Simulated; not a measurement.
# HfS2 (model structure): what the settings do to the optical spectrum

Aim: to see which settings the spectrum of HfS2 (model structure) depends on, and what each costs. The structure is a model built here, which may or may not match a known phase.

Main program and level: unnamed code; DFT, PBE, plane-wave PAW, default files, scalar-relativistic, independent-particle optical response without local fields.

In doubt: masses and optical values from hybrid runs of this build are listed as unsure, which bears on optical spectra.

## (1) The structure

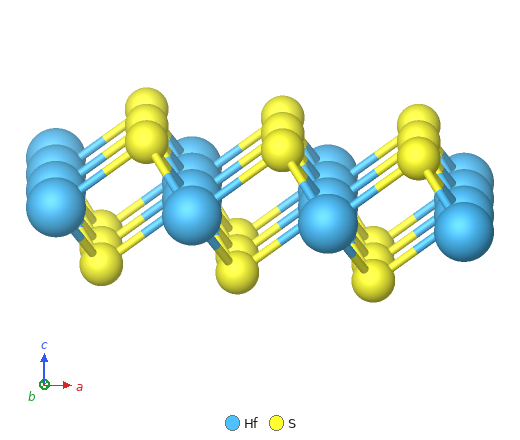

The cell as given, nearly edge on (hafnium blue, sulfur yellow). 3×3×1 cells are drawn. Some periodic images of atoms are drawn too.

The cell holds 3 atoms: 1 Hf and 2 S. Cell: a = 3.536 Å, b = 3.536 Å, c = 29.703 Å, α = 90.0°, β = 90.0°, γ = 120.0°. All Ti replaced by Hf in a single layer of TiS2. Vacuum lies along c. The height across the vacuum is the one that the program set for its solve, not the one typed.

Coordinates:

```cif
data_structure
_symmetry_space_group_name_H-M 'P 1'
_symmetry_Int_Tables_number 1
_cell_length_a 3.5365
_cell_length_b 3.5365
_cell_length_c 29.7028
_cell_angle_alpha 90.000
_cell_angle_beta 90.000
_cell_angle_gamma 120.000
_cell_volume 321.72
loop_
_atom_site_label
_atom_site_type_symbol
_atom_site_fract_x
_atom_site_fract_y
_atom_site_fract_z
_atom_site_occupancy
Hf1 Hf 0.00000 0.00000 0.31727 1
S2 S 0.33333 0.66667 0.26759 1
S3 S 0.66667 0.33333 0.36695 1
```

## (2) Relaxation

The structure was built or cut out here, so it is relaxed before any spectrum is computed.

This step: DFT, PBE, plane-wave PAW, default files, scalar-relativistic, relaxation.

File input.yaml:

```yaml
crystal:
  lattice:
    - [3.53649189, 0.0, 0.0]
    - [-1.76824595, 3.06269182, 0.0]
    - [0.0, 0.0, 18.8475]
  atoms:
    - { symbol: Hf, position: [0.0, 0.0, 0.5] }
    - { symbol: S, position: [0.33333333, 0.66666667, 0.42170327] }
    - { symbol: S, position: [0.66666667, 0.33333333, 0.57829673] }
  periodic: [true, true, false]
kpoints:
  mp_grid: { grid: [9, 9, 1] }
scf:
  occupations: { method: fermi_dirac, width: 0.05 }
hamiltonian:
  xc: pbe
  pseudopotentials: { kind: paw }
output:
  forces: true
  stress: true
relax:
  f_tol: 0.02
  max_steps: 50
  cell: {}
```

Run with:

```bash
$ dft run input.yaml --threads 4 --pin off --max-ram 8192MiB --backend cpu --events-out ev --progress --plain --runs-dir out
```

Numbers of over 12 decimals in the logs are rounded to 6 here.

The log of the run:

```text
[...]
F+E_penalty+E_count = -17530.20499276 eV   max|allowed force component| = 9.187e-3 eV/Å   (the final SCF, on the basis selected at the relaxed cell)
  cell:  # Å, volume = 343.1785 Å³
    - [3.652549, 2.9814861380228175e-9, 0]
    - [-1.826275, 3.163200, 0]
    - [0, 0, 29.702790]
  atoms:
    - { symbol: Hf, position: [0, 0, 0.317268] }
    - { symbol: S, position: [0.333333, 0.666667, 0.268614] }
    - { symbol: S, position: [0.666667, 0.333333, 0.365923] }
[key lines of the parts left out:]
SCF converged after 7 iterations
Free energy (F): -17530.204993 eV
Fermi energy:    -5.770263 eV
P = ½ c Tr σ = 0.0037 N/m
```

The job ended after 13 s (4 threads of Intel Xeon Platinum 8488C (Sapphire Rapids), shared host; peak memory 0.69 GiB; 23 s of CPU time).

With the open boundary the program solves in a cell lengthened to 29.7 Å along the normal; volumes below are of that cell.

Relaxation path:

```tsv
step	energy less that of the first step (eV)	largest force component (eV/Å)	volume (Å³)
1	0.0000	0.2822	321.72
2	-0.0779	0.0206	343.85
3	-0.0780	0.0096	343.18
4*	-0.0787	0.0092	343.18
```

Relaxation steps marked * repeat the geometry before them on a plane-wave basis chosen anew for their cell, so energy and pressure can jump there.

Forces are held to the 12 operations that the run works with; a distortion that breaks them can't arise in this run.

```tsv
cell as run	before	after	change
a (Å)	3.536	3.653	+3.3 %
b (Å)	3.536	3.653	+3.3 %
```

The atoms that moved most (Å, along periodic axes as changes of fractional coordinates times the final cell, across vacuum about the mean position):

```tsv
atom	dx	dy	dz	length
S3	0.000	0.000	-0.031	0.031
S2	0.000	0.000	0.031	0.031
```

The relaxed structure:

```xyz
3
Lattice="3.6525 0.0000 0.0000 -1.8263 3.1632 0.0000 0.0000 0.0000 29.7028" Properties=species:S:1:pos:R:3
Hf    0.0000    0.0000    9.4238
S     0.0000    2.1088    7.9786
S     1.8263    1.0544   10.8689
```

The relaxation ends with a largest force component of 0.0092 eV/Å.

## (3) Spectrum

The spectrum is a sum over vertical transitions between filled and empty bands at the fixed density, so many empty bands are needed.

This step: DFT, PBE, plane-wave PAW, default files, scalar-relativistic, independent-particle optical response without local fields.

File input.yaml:

```yaml
crystal:
  lattice:
    - [3.6525492013, 3.0e-09, 0.0]
    - [-1.8262746032, 3.1632003954, 0.0]
    - [0.0, 0.0, 17.89]
  atoms:
    - { symbol: Hf, position: [0.0, 0.0, 0.5] }
    - { symbol: S, position: [0.3333333333, 0.6666666667, 0.4192190884] }
    - { symbol: S, position: [0.6666666667, 0.3333333333, 0.5807809116] }
kpoints:
  mp_grid: { grid: [8, 8, 1] }
scf:
  occupations: { method: fixed }
hamiltonian:
  xc: pbe
  pseudopotentials: { kind: paw }
output:
  optics:
    e_range: [0, 15]
    de: 0.05
    sigma: 0.1
    nscf_kmesh: { grid: [15, 15, 1] }
    bands: { spectra_wanted_up_to: 15 }
```

The log of the run:

```text
[...]
Crystal: 3 atoms, lattice volume = 206.696 Å³
Basis set: ecut = 420 eV, 3935 PW (Γ)
Bands: 23, of which v1, the nominal top of the filled ones, is band 19 counted from 1 (18 counted from 0)
[...]
k-points: 10 of 64
[...]
SCF 1 converged in 10 iterations: F = -17530.204068 eV  dr2 = 5.03e-13
[...]
SCF converged after 10 iterations
Free energy (F): -17530.204068 eV
[...]
Fermi energy:    -1.439906 eV
[...]
(head of the table of spectra)
# eps_inf(xx yy zz) = 4.150657 4.150657 2.826986
# eps_inf_bands = all
# eps_inf_summed_bands(xx yy zz) = 4.136417 4.136417 2.812217
# eps_inf_completed(xx yy zz) = 4.150657 4.150657 2.826986
# k_sum = mesh_cells
# eps2_relative_error = 0.0007
# eps_inf_relative_error = 0.0038
# f_sum_n_eff(xx yy zz) = 21.189036 21.189036 21.119233 of n_electrons = 38.000000
# f_sum_n_eff_momentum_only(xx yy zz) = 22.969330 22.969330 22.970709
# n_bands = 60
# n_bands_set_by = photon_energy
# valid_up_to_ev = 20.512316
# evaluated_top_ev = 84.350000
# all_electron_strengths = true
# band_completion = completed
# lanczos_steps = 7
# wanted_up_to_ev = 15.000000
# change_inside_cells = 0.0002 (estimated)
```

It took 26 s on 4 threads; peak memory 1.1 GiB.

Numbers from this step:

```
static polarisability along x                         : 4.485 Å
onset (0.5 % absorbance, or the direct gap if higher) : 2.072 eV
strongest absorbance peak                             : 2.570 eV
peak absorbance                                       : 20.72 %
least direct gap on the mesh                          : 2.072 eV
bands summed                                          : 60
spectra valid up to                                   : 20.51 eV
program's estimate of the k-sum error in Im epsilon   : 0.07 %
electrons in the f-sum                                : 21.19
```

The absorbance of the free sheet, E ∥ x or y has structure finer than the step of the table below, so its rows give means over 1 eV, whole bins alone (the curve runs from 0 to 15 eV). Peaks (eV: height): 2.5: 20.6, 4.6: 7.10, 5.3: 18.4, 6.3: 18.4, 8.8: 12.0, 9.8: 11.6, 13.3: 9.44.

The absorbance of the free sheet, E ∥ x or y by photon energy; means over each step:

```tsv
photon energy (eV)	absorbance of the free sheet, E ∥ x or y (%)
1	0
2	3.92
3	9.96
4	3.50
5	9.05
6	15.2
7	13.3
8	9.41
9	9.91
10	9.84
11	6.32
12	7.10
13	7.43
14	6.64
```

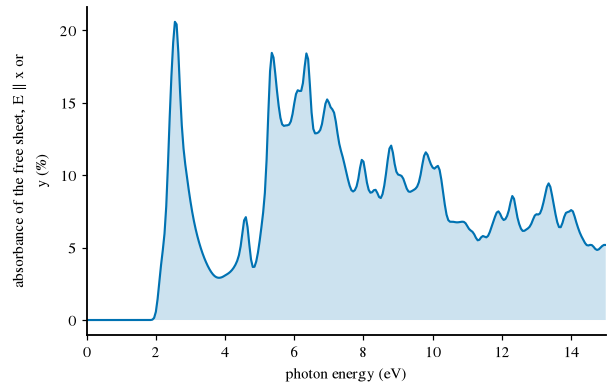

Absorbance of the free sheet, E ∥ x or y, plotted against photon energy.

## (4) Sum at the mesh points, 15×15×1

How good is the plain sum over mesh points?

input.yaml: that of step 3 with these lines changed.

```diff
@@ -22,2 +22,3 @@
     nscf_kmesh: { grid: [15, 15, 1] }
+    kdotp_interpolation: "off"
     bands: { spectra_wanted_up_to: 15 }
```

The log of the run:

```text
[...]
Crystal: 3 atoms, lattice volume = 206.696 Å³
Basis set: ecut = 420 eV, 3935 PW (Γ)
Bands: 23, of which v1, the nominal top of the filled ones, is band 19 counted from 1 (18 counted from 0)
[...]
k-points: 10 of 64
[...]
SCF 1 converged in 10 iterations: F = -17530.204068 eV  dr2 = 5.03e-13
[...]
SCF converged after 10 iterations
Free energy (F): -17530.204068 eV
[...]
Fermi energy:    -1.439906 eV
[...]
(head of the table of spectra)
# eps_inf(xx yy zz) = 4.154888 4.154888 2.826723
# eps_inf_bands = all
# eps_inf_summed_bands(xx yy zz) = 4.140674 4.140674 2.811974
# eps_inf_completed(xx yy zz) = 4.154888 4.154888 2.826723
# k_sum = mesh_points (output.optics.kdotp_interpolation: off)
# eps_inf_relative_error = 0.0011
# f_sum_n_eff(xx yy zz) = 21.194044 21.194044 21.125550 of n_electrons = 38.000000
# f_sum_n_eff_momentum_only(xx yy zz) = 22.971334 22.971334 22.968414
# n_bands = 60
# n_bands_set_by = photon_energy
# valid_up_to_ev = 20.814410
# evaluated_top_ev = 84.250000
# all_electron_strengths = true
# band_completion = completed
# lanczos_steps = 8
# wanted_up_to_ev = 15.000000
```

Wall time 15 s (4 threads); peak memory 0.7 GiB.

Read-outs, printed or worked out from the files:

* static polarisability along x: 4.491 Å
* spectra valid up to: 20.81 eV

The sum runs over mesh points 0.13 Å⁻¹ apart with no interpolation, so peaks are partly noise of the mesh and static values carry its error.

The absorbance of the free sheet has structure finer than the step of the table below, so its rows give means over 0.5 eV, whole bins alone (the curve runs from 0 to 15 eV). Peaks (eV: height): base run 2.55: 20.6, 4.60: 7.10, 5.35: 18.4, 6.35: 18.4, 8.80: 12.0, 9.80: 11.6, 13.35: 9.44; sum at the mesh points, 15×15×1 2.50: 18.2, 2.90: 19.2, 5.35: 17.7, 6.05: 18.0, 6.30: 17.1, 6.95: 16.7, 8.65: 12.5.

The runs together. The absorbance of the free sheet by photon energy; means over each step:

```tsv
photon energy (eV)	base run (%)	sum at the mesh points, 15×15×1 (%)
1.5	0	0
2.0	1.64	1.78
2.5	15.4	13.8
3.0	8.54	10.2
3.5	3.87	3.67
4.0	3.13	2.91
4.5	5.30	5.22
5.0	6.44	6.60
5.5	15.6	15.6
6.0	14.8	14.8
6.5	15.1	15.0
7.0	14.3	14.8
7.5	10.4	10.1
8.0	9.79	9.55
8.5	9.31	9.52
9.0	10.4	10.1
9.5	9.44	9.42
10.0	10.8	11.0
10.5	7.31	6.91
11.0	6.42	6.73
11.5	5.86	5.74
12.0	7.25	7.29
12.5	7.04	6.91
13.0	7.25	7.35
13.5	7.89	7.90
14.0	7.12	7.02
14.5	5.27	5.52
```

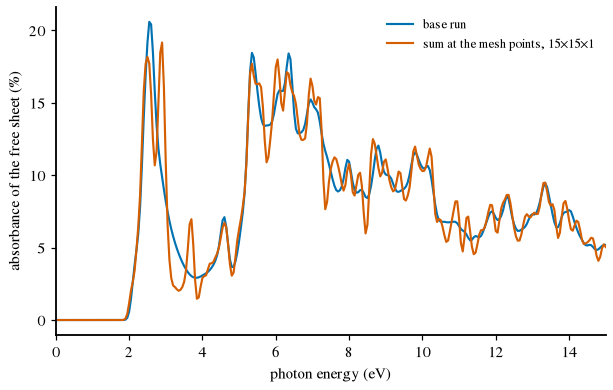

Absorbance of the free sheet against photon energy.

The static polarisability stays at 4.49 Å and the least direct gap stays at 2.07 eV, in 59 % of the base run's time.

## (5) Hybrid HSE06

A hybrid functional mixes in exact exchange, which opens the gap towards quasiparticle values at a higher cost.

This step: DFT, HSE06, plane-wave PAW, default files, scalar-relativistic, independent-particle optical response without local fields.

input.yaml: that of step 4 with these lines changed.

```diff
@@ -10,7 +10,8 @@
 kpoints:
-  mp_grid: { grid: [8, 8, 1] }
+  mp_grid: { grid: [5, 5, 1] }
 scf:
   occupations: { method: fixed }
+  n_extra_bands: 16
 hamiltonian:
-  xc: pbe
+  xc: hse06
   pseudopotentials: { kind: paw }
@@ -20,5 +21,4 @@
     de: 0.05
-    sigma: 0.1
-    nscf_kmesh: { grid: [15, 15, 1] }
-    kdotp_interpolation: "off"
-    bands: { spectra_wanted_up_to: 15 }
+    sigma: 0.15
+    nscf_kmesh: { grid: [9, 9, 1] }
+    bands: scf
```

The log of the run:

```text
[...]
Crystal: 3 atoms, lattice volume = 206.696 Å³
Basis set: ecut = 420 eV, 3935 PW (Γ)
Bands: 35, of which v1, the nominal top of the filled ones, is band 19 counted from 1 (18 counted from 0)
[...]
k-points: 5 of 25
[...]
SCF 4 converged in 5 iterations: F = -17531.867270 eV  dr2 = 2.76e-12
[...]
Free energy (F): -17531.867270 eV
[...]
Fermi energy:    -2.057394 eV
[...]
(head of the table of spectra)
# eps_inf(xx yy zz) = 3.132446 3.132446 2.358487
# eps_inf_bands = summed_by_request
# eps_inf_summed_bands(xx yy zz) = 3.132446 3.132446 2.358487
# k_sum = mesh_points (a hybrid's exchange is known at the k-points alone)
# f_sum_n_eff(xx yy zz) = 20.339310 20.339310 19.723269 of n_electrons = 38.000000
# f_sum_n_eff_momentum_only(xx yy zz) = 16.762896 16.762896 16.323153
# n_bands = 35
# valid_up_to_ev = 9.085893
# loss_band_truncation_warned_of = loss_summed_bands_xx loss_summed_bands_yy loss_summed_bands_zz
# evaluated_top_ev = 80.500000
# all_electron_strengths = true
```

Wall time 11 min (4 threads); peak memory 1.9 GiB; 28 min of CPU time.

This step gave:

```
static polarisability along x : 3.036 Å
least direct gap on the mesh  : 3.032 eV
bands summed                  : 35
spectra valid up to           : 9.086 eV
electrons in the f-sum        : 20.34
```

The sum runs over mesh points 0.22 Å⁻¹ apart with no interpolation, so peaks are partly noise of the mesh and static values carry its error.

The runs together. Table of absorbance of the free sheet by photon energy; read off at these points:

```tsv
photon energy (eV)	base run (%)	hybrid HSE06 (%)
1.50	0	0
2.00	0.568	0
2.50	19.1	0
3.00	8.19	3.52
3.50	3.74	20.6
4.00	3.08	3.00
4.50	6.01	11.9
5.00	5.47	4.08
5.35	18.4	2.50
5.50	15.8	3.27
6.00	15.0	3.56
6.35	18.4	16.7
6.50	14.3	19.2
7.00	15.0	8.15
7.50	10.2	13.8
7.70	8.88	20.9
8.00	10.9	14.3
8.50	8.42	12.1
8.80	12.0	12.9
9.00	10.0	12.6
9.50	9.06	-
10.00	10.5	-
10.50	6.79	-
11.00	6.49	-
11.50	5.75	-
12.00	7.06	-
12.50	6.62	-
13.00	7.31	-
13.50	7.93	-
14.00	7.59	-
14.50	5.15	-
15.00	5.18	-
```

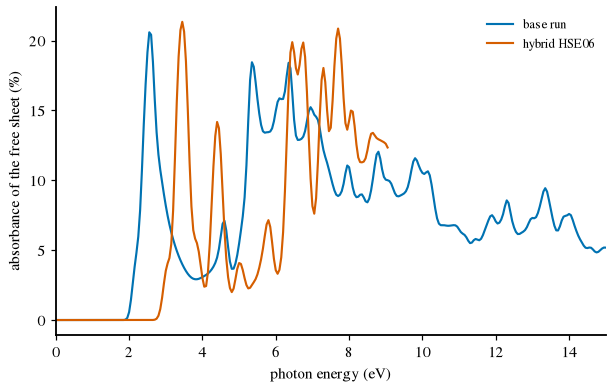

Absorbance of the free sheet, plotted against photon energy.

The static polarisability goes from 4.49 to 3.04 Å and the least direct gap goes from 2.07 to 3.03 eV, at 25 times the base run's time. The lines are 0.15 eV wide here and 0.1 eV there, which moves peaks by itself. Part of this change is the error of a sum at mesh points without interpolation, not the method.

## (6) Runs side by side

Times are for 4 threads of Intel Xeon Platinum 8488C (Sapphire Rapids), shared host. The runs compared:

```tsv
no.	run	static polarisability along x (Å)	least direct gap on the mesh (eV)	time	memory (GiB)
1	spectrum	4.485	2.072	26 s	1.1
2	sum at the mesh points, 15×15×1 (k not converged)	4.491	2.072	15 s	0.70
3	hybrid HSE06 (k not converged)	3.036	3.032	11 min	1.9
```

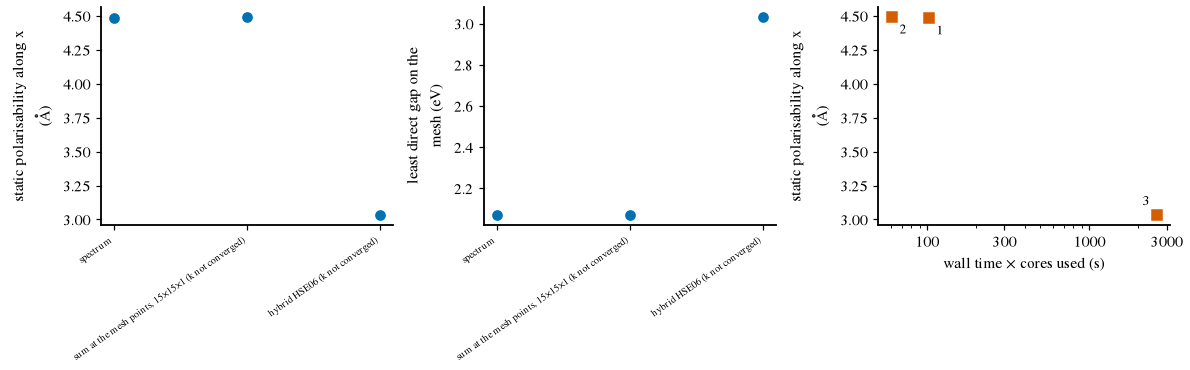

The series as plots; the last panel sets the first result against cost, with the runs numbered as in the table.

## (7) Outcome

```
static polarisability along x                         : 4.49 Å
onset (0.5 % absorbance, or the direct gap if higher) : 2.07 eV
strongest absorbance peak                             : 2.57 eV
peak absorbance                                       : 20.7 %
```

What this shows: The static polarisability moves most in “hybrid HSE06” (-32 %, partly through the sum over k). It changes by under 1 % in “sum at the mesh points, 15×15×1”. Lines 0.1 eV wide carry a tail of absorption under the direct gap, past the threshold already at 1.99 eV. Across the runs of step 6 the static polarisability along x runs from 3.04 Å (hybrid HSE06 (k not converged)) to 4.49 Å (sum at the mesh points, 15×15×1 (k not converged)), while the wall time spans a factor of 43. Excitons and phonon-assisted transitions are missing, and so are local fields; PBE gaps are as a rule too small, which pulls the onset down and the polarisability up. In the base run ε includes the program's bounded estimate of what the bands above those summed add. Spin-orbit coupling is left out although heavy atoms are present. In the base run the cell is 17.9 Å high, and the in-plane polarisability is (ε − 1) times that height over 4π; a run in another cell uses its own height.

[Logs are printed without paths, hosts, clocks, repeated set-up lines and the standing remarks that a program may print on its own settings, such as how far it seeks lower states.]

[Hosts, paths, dates, database ids (printed as entryN), source tags and the programs' standing remarks are cut or masked in the printed files.]
